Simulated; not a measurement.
**SiH+ (triplet): one geometry, many settings at distance Si1–H2 = 1.267 Å**

What do other methods and options give for SiH+ (triplet) at this geometry, and how long do they take?

The runs use an electronic-structure code, Gaussian basis; the settings change from run to run.

17 further runs of the same task are left out: 2 for a known fault of the program, 12 that didn't finish, 3 set aside as unsound or not needed.

### Step 1. What is computed

The geometry derives from a PBE0/def2-TZVP stationary point (not a proven minimum). One bond is set to the value named and the two fragments are kept rigid.

2 atoms, charge 1, spin multiplicity 3.

Atoms are counted from 1 here; the program's logs count them from 0.

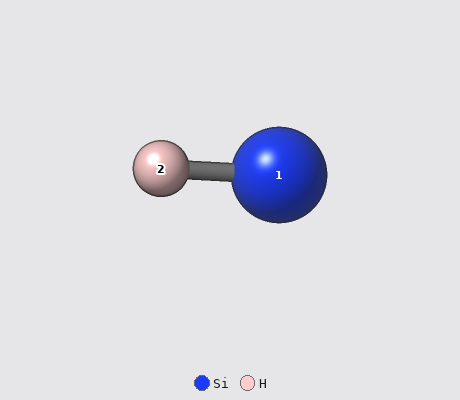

The geometry (silicon blue, hydrogen pink); atoms are numbered from 1 in the order of the file.

### Step 2. CCSD(T) on ROHF/6-31++G**

Contents of in.yaml:

```yaml
crystal:
  periodic: [false, false, false]
  atoms:
    - {symbol: Si, position_ang: [0.000000, 0.000000, 0.000000]}
    - {symbol: H, position_ang: [0.000000, 0.000000, 1.267000]}
basis:
  gaussian: {orbitals: "6-31++G**"}
total_charge: 1
magnetization: {spin_polarized: false, initial_magnetization: 2}
hamiltonian: {pseudopotentials: {relativity: scalar}}
correlation: {method: ccsd_t, electrons: valence}
```

Launch:

```bash
$ dft run in.yaml --threads 1 --pin off --events-out ev --progress --plain --max-ram 2393MiB
```

Log:

```text
Functional definition: HF
  name "HF"
  cite "Fock, Z. Phys. 61, 126 (1930) doi:10.1007/BF01340294"
  parent pbe
  exchange = exact_x
  correlation = 0
248 factors; integrals over basis functions are off by at most 1.2e-3 eV
mean field evaluation 1: about -7879.9108 eV, gradient 6.4e0 eV
mean field evaluation 2: about -7879.9151 eV, gradient 6.4e0 eV
mean field evaluation 4: about -7880.4377 eV, gradient 9.0e-1 eV
mean field evaluation 8: about -7880.4564 eV, gradient 3.2e-3 eV
mean field evaluation 16: about -7879.8427 eV, gradient 5.9e0 eV
mean field evaluation 32: about -7880.4539 eV, gradient 4.4e-1 eV
mean field -7880.45638608 eV, -289.6014306233 hartree, gradient 3.9e-6 eV, S^2 2.000000; 2 other end points of the search recorded, 0 dependent functions left out
5 core orbitals not correlated: weight in the atoms' cores, before any rotation towards them, 1.000 or more for the frozen orbitals, at most 0.000 for the correlated occupied ones
reference -7880.45638608 eV, -289.6014306233 hartree; 3, 1 occupied and 21, 23 virtual orbitals, 248 factors
second order -1.03539331 eV of doubles, -0.02654255 eV of singles
cycle   1  -1.30413798 eV  change   -2.4e-1 eV  update   4.2e-2
cycle   2  -1.42159953 eV  change   -1.2e-1 eV  update   2.2e-2
cycle   3  -1.43581376 eV  change   -1.4e-2 eV  update   9.2e-3
cycle   4  -1.43869225 eV  change   -2.9e-3 eV  update   2.0e-3
cycle   5  -1.43796396 eV  change    7.3e-4 eV  update   4.1e-4
cycle   6  -1.43829993 eV  change   -3.4e-4 eV  update   1.1e-4
cycle   7  -1.43822457 eV  change    7.5e-5 eV  update   3.1e-5
cycle   8  -1.43823227 eV  change   -7.7e-6 eV  update   8.0e-6
cycle   9  -1.43823658 eV  change   -4.3e-6 eV  update   1.9e-6
perturbative correction -0.02446916 eV, -0.0008992249 hartree
Total energy: -7881.91909181 eV, -289.6551840675 hartree
Relativity: scalar
```

Run time: 0.51 s. Hardware: 1 thread of Intel Xeon Platinum 8259CL at 2.50GHz, shared host.

From the report: correlation -1.4627 eV; T1 0.029; largest double amplitude 0.05.

### Step 3. NEVPT4(SD)(2,4)/def2-SVP

Contents of in.yaml:

```yaml
crystal:
  periodic: [false, false, false]
  atoms:
    - {symbol: Si, position_ang: [0.000000, 0.000000, 0.000000]}
    - {symbol: H, position_ang: [0.000000, 0.000000, 1.267000]}
basis:
  gaussian: {orbitals: def2-SVP}
total_charge: 1
magnetization: {spin_polarized: false, initial_magnetization: 2}
correlation: {method: fic_nevpt4_sd, electrons: outside_noble_gas, active_space: {window: {electrons: 2, orbitals: 4}}}
```

The command is unchanged.

Log:

```text
Functional definition: HF
  name "HF"
  cite "Fock, Z. Phys. 61, 126 (1930) doi:10.1007/BF01340294"
  parent pbe
  exchange = exact_x
  correlation = 0
219 factors; integrals over basis functions are off by at most 8.1e-4 eV
mean field evaluation 1: about -7862.9243 eV, gradient 6.0e0 eV
mean field evaluation 2: about -7862.9244 eV, gradient 6.0e0 eV
mean field evaluation 4: about -7863.4275 eV, gradient 8.5e-1 eV
mean field evaluation 8: about -7863.4448 eV, gradient 5.2e-6 eV
mean field evaluation 16: about -7863.4444 eV, gradient 1.9e-1 eV
mean field -7863.44479112 eV, -288.9762660394 hartree, gradient 5.1e-6 eV, S^2 2.000000; 2 other end points of the search recorded, 0 dependent functions left out
reference -7863.44479112 eV, -288.9762660394 hartree; 8, 6 occupied and 15, 17 virtual orbitals, 219 factors
state -7863.54357913 eV, -288.9798964317 hartree
state -7863.54357913 eV, -288.9798964317 hartree; corrected -7864.92060121 eV, -289.0305010598 hartree
Total energy: -7864.92060121 eV, -289.0305010598 hartree
```

Run time: 0.66 s. Hardware: 1 thread of Intel Xeon Platinum 8259CL at 2.50GHz, shared host.

From the report: 8 determinants; active occupations 1.00, 1.00, 0.00, 0.00.

### Step 4. MRCISD+Q(2,7)/6-31G

Contents of in.yaml:

```yaml
crystal:
  periodic: [false, false, false]
  atoms:
    - {symbol: Si, position_ang: [0.000000, 0.000000, 0.000000]}
    - {symbol: H, position_ang: [0.000000, 0.000000, 1.267000]}
basis:
  gaussian: {orbitals: 6-31G}
total_charge: 1
magnetization: {spin_polarized: false, initial_magnetization: 2}
correlation: {method: fic_mrcisd_q, electrons: outside_noble_gas, active_space: {window: {electrons: 2, orbitals: 7}}}
```

Launched as before.

Log:

```text
Functional definition: HF
  name "HF"
  cite "Fock, Z. Phys. 61, 126 (1930) doi:10.1007/BF01340294"
  parent pbe
  exchange = exact_x
  correlation = 0
172 factors; integrals over basis functions are off by at most 1.5e-4 eV
mean field evaluation 1: about -7864.7239 eV, gradient 4.9e0 eV
mean field evaluation 2: about -7864.7275 eV, gradient 4.9e0 eV
mean field evaluation 4: about -7865.1345 eV, gradient 5.8e-1 eV
mean field evaluation 8: about -7865.1428 eV, gradient 3.3e-4 eV
mean field evaluation 16: about -7865.1428 eV, gradient 1.9e-4 eV
mean field -7865.14275657 eV, -289.0386651188 hartree, gradient 1.3e-6 eV, S^2 2.000000; 2 other end points of the search recorded, 0 dependent functions left out
reference -7865.14275657 eV, -289.0386651188 hartree; 8, 6 occupied and 7, 9 virtual orbitals, 172 factors
state -7865.15764249 eV, -289.0392121660 hartree
contracted CI cycle   1: correlation 0.00000000 eV, 0.0000000000 hartree, residual 5.36e0 eV
contracted CI cycle   2: correlation -0.68061792 eV, -0.0250122474 hartree, residual 9.62e-1 eV
contracted CI cycle   3: correlation -0.70789378 eV, -0.0260146164 hartree, residual 2.16e-1 eV
contracted CI cycle   4: correlation -0.70981198 eV, -0.0260851091 hartree, residual 7.76e-2 eV
contracted CI cycle   5: correlation -0.71000035 eV, -0.0260920315 hartree, residual 1.98e-2 eV
contracted CI cycle   6: correlation -0.71001046 eV, -0.0260924031 hartree, residual 3.62e-3 eV
contracted CI cycle   7: correlation -0.71001079 eV, -0.0260924154 hartree, residual 6.78e-4 eV
contracted CI cycle   8: correlation -0.71001080 eV, -0.0260924158 hartree, residual 1.05e-4 eV
state -7865.15764249 eV, -289.0392121660 hartree; corrected -7865.88506489 eV, -289.0659444461 hartree
WARN: 3 active orbitals are nearly empty or full. The corrections depend on them more than the energy does, and are more stable in an active space without them
Total energy: -7865.88506489 eV, -289.0659444461 hartree
```

Wall time 1.1 s (1 thread of Intel Xeon Platinum 8259CL at 2.50GHz, shared host).

From the report: 16 determinants; active occupations 1.00, 1.00, 0.00, 0.00, 0.00, 0.00, 0.00. The report marks this result as in doubt.

### Step 5. CCSDT(Q) on ROHF/x2c-TZVPPall

Contents of in.yaml:

```yaml
crystal:
  periodic: [false, false, false]
  atoms:
    - {symbol: Si, position_ang: [0.000000, 0.000000, 0.000000]}
    - {symbol: H, position_ang: [0.000000, 0.000000, 1.267000]}
basis:
  gaussian: {orbitals: x2c-TZVPPall}
total_charge: 1
magnetization: {spin_polarized: false, initial_magnetization: 2}
correlation: {method: ccsdt_q, electrons: valence}
```

Same command.

Log:

```text
Functional definition: HF
  name "HF"
  cite "Fock, Z. Phys. 61, 126 (1930) doi:10.1007/BF01340294"
  parent pbe
  exchange = exact_x
  correlation = 0
602 factors; integrals over basis functions are off by at most 1.3e-7 eV
mean field evaluation 1: about -7881.9440 eV, gradient 9.7e0 eV
mean field evaluation 2: about -7881.9483 eV, gradient 9.7e0 eV
mean field evaluation 4: about -7882.5583 eV, gradient 1.3e0 eV
mean field evaluation 8: about -7882.6012 eV, gradient 6.6e-5 eV
mean field evaluation 16: about -7882.5501 eV, gradient 1.3e0 eV
mean field evaluation 32: about -7882.6011 eV, gradient 1.2e-1 eV
mean field -7882.60118260 eV, -289.6802504415 hartree, gradient 1.4e-6 eV, S^2 2.000000; 2 other end points of the search recorded, 0 dependent functions left out
mean field evaluation 64: about -7882.6555 eV, gradient 1.7e-4 eV
5 core orbitals not correlated: weight in the atoms' cores, before any rotation towards them, 1.000 or more for the frozen orbitals, at most 0.000 for the correlated occupied ones
reference -7882.60118260 eV, -289.6802504415 hartree; 3, 1 occupied and 48, 50 virtual orbitals, 602 factors
second order -1.30573180 eV of doubles, -0.02996930 eV of singles
cycle   1  -1.59941209 eV  change   -2.6e-1 eV  update   4.8e-2
cycle   2  -1.78788935 eV  change   -1.9e-1 eV  update   2.7e-2
cycle   3  -1.80448253 eV  change   -1.7e-2 eV  update   1.1e-2
cycle   4  -1.81123036 eV  change   -6.7e-3 eV  update   4.3e-3
cycle   5  -1.81129539 eV  change   -6.5e-5 eV  update   1.5e-3
cycle   6  -1.81098934 eV  change    3.1e-4 eV  update   3.6e-4
cycle   7  -1.81128850 eV  change   -3.0e-4 eV  update   1.2e-4
cycle   8  -1.81133220 eV  change   -4.4e-5 eV  update   3.5e-5
cycle   9  -1.81131148 eV  change    2.1e-5 eV  update   1.1e-5
cycle  10  -1.81131862 eV  change   -7.1e-6 eV  update   3.8e-6
cycle  11  -1.81131835 eV  change    2.6e-7 eV  update   1.1e-6
cycle  12  -1.81131820 eV  change    1.5e-7 eV  update   3.6e-7
perturbative correction -0.00049797 eV, -0.0000183001 hartree
Total energy: -7884.41299877 eV, -289.7468334578 hartree
Relativity: scalar
```

Run time: 10 s. Hardware: 1 thread of Intel Xeon Platinum 8259CL at 2.50GHz, shared host; peak memory 0.26 GiB.

From the report: correlation -1.8118 eV; T1 0.035; largest double amplitude 0.06.

### Step 6. CCSDT(Q) on UHF/pcseg-2

Contents of in.yaml:

```yaml
crystal:
  periodic: [false, false, false]
  atoms:
    - {symbol: Si, position_ang: [0.000000, 0.000000, 0.000000]}
    - {symbol: H, position_ang: [0.000000, 0.000000, 1.267000]}
basis:
  gaussian: {orbitals: pcseg-2}
total_charge: 1
magnetization: {spin_polarized: true, initial_magnetization: 2}
correlation: {method: ccsdt_q, electrons: outside_noble_gas, diis_vectors: 2}
scf: {lower_state_search: light}
output: {forces: true}
```

The command is unchanged.

Log:

```text
Functional definition: HF
  name "HF"
  cite "Fock, Z. Phys. 61, 126 (1930) doi:10.1007/BF01340294"
  parent pbe
  exchange = exact_x
  correlation = 0
544 factors; integrals over basis functions are off by at most 2.5e-7 eV
mean field evaluation 1: about -7865.5763 eV, gradient 8.4e0 eV
mean field evaluation 2: about -7865.5785 eV, gradient 8.4e0 eV
mean field evaluation 4: about -7866.1616 eV, gradient 1.0e0 eV
mean field evaluation 8: about -7866.1906 eV, gradient 1.4e-3 eV
mean field evaluation 16: about -7866.1866 eV, gradient 1.6e-1 eV
mean field evaluation 32: about -7866.1930 eV, gradient 5.0e-1 eV
mean field -7866.19057411 eV, -289.0771717032 hartree, gradient 2.3e-6 eV, S^2 2.004279; 2 other end points of the search recorded, 0 dependent functions left out
5 core orbitals not correlated: weight in the atoms' cores, before any rotation towards them, 1.000 or more for the frozen orbitals, at most 0.000 for the correlated occupied ones
reference -7866.19057411 eV, -289.0771717032 hartree; 3, 1 occupied and 40, 42 virtual orbitals, 544 factors
second order -1.27373691 eV of doubles, -0.00000000 eV of singles
cycle   1  -1.52511354 eV  change   -2.5e-1 eV  update   4.4e-2
cycle   2  -1.68846941 eV  change   -1.6e-1 eV  update   2.2e-2
cycle   3  -1.70092445 eV  change   -1.2e-2 eV  update   9.0e-3
cycle   4  -1.70659250 eV  change   -5.7e-3 eV  update   3.5e-3
cycle   5  -1.70687337 eV  change   -2.8e-4 eV  update   1.3e-3
cycle   6  -1.70651167 eV  change    3.6e-4 eV  update   5.4e-4
cycle   7  -1.70595709 eV  change    5.5e-4 eV  update   2.4e-4
cycle   8  -1.70582372 eV  change    1.3e-4 eV  update   9.4e-5
cycle   9  -1.70569583 eV  change    1.3e-4 eV  update   5.7e-5
cycle  10  -1.70562640 eV  change    6.9e-5 eV  update   3.0e-5
cycle  11  -1.70561745 eV  change    8.9e-6 eV  update   1.1e-5
cycle  12  -1.70561495 eV  change    2.5e-6 eV  update   6.2e-6
cycle  13  -1.70561528 eV  change   -3.3e-7 eV  update   2.0e-6
cycle  14  -1.70561699 eV  change   -1.7e-6 eV  update   1.1e-6
cycle  15  -1.70561799 eV  change   -1.0e-6 eV  update   5.4e-7
cycle  16  -1.70561825 eV  change   -2.5e-7 eV  update   1.8e-7
perturbative correction -0.00037961 eV, -0.0000139503 hartree
the calculation of the forces begins
Total energy: -7867.89657197 eV, -289.1398659680 hartree
Atom 0 at     0.000000     0.000000     0.000000 Å, force     0.000000    -0.000000    -6.669928 eV/Å
Atom 1 at     0.000000     0.000000     1.267000 Å, force    -0.000000    -0.000000     6.669928 eV/Å
Dipole moment:     0.000000     0.000000    -0.045334 e Å
```

It took 27 s on 1 thread of Intel Xeon Platinum 8259CL at 2.50GHz, shared host; peak memory 0.59 GiB.

From the report: ⟨S²⟩ of the determinant 2.004 (pure triplet: 2.00); correlation -1.7060 eV; T1 0.023; largest double amplitude 0.05.

### Step 7. The runs in one table

 † marks a result that the program doubts.

```tsv
level	correlated	functions	energy (eV)	time
CCSD(T) on ROHF/6-31++G** (relativity set)	valence	29	-7881.9191	0.51 s
NEVPT4(SD)(2,4)/def2-SVP	outside noble gas	23	-7864.9206	0.66 s
MRCISD+Q(2,7)/6-31G †	outside noble gas	15	-7865.8851	1.1 s
CCSDT(Q) on ROHF/x2c-TZVPPall	valence	56	-7884.4130	10 s
CCSDT(Q) on UHF/pcseg-2	outside noble gas	48	-7867.8966	27 s
```

### Step 8. What came out

| quantity | value |
| --- | --- |
| runs | 5 |
| quickest | CCSD(T) on ROHF/6-31++G** (relativity set), 0.51 s |
| slowest | CCSDT(Q) on UHF/pcseg-2, 27 s |

In words: Total energies in different bases, with other cores or another treatment of relativity can't be set against each other. CCSDT(Q) on UHF/pcseg-2 took 53 times as long as CCSD(T) on ROHF/6-31++G** (relativity set); the jobs differ in more than the method.
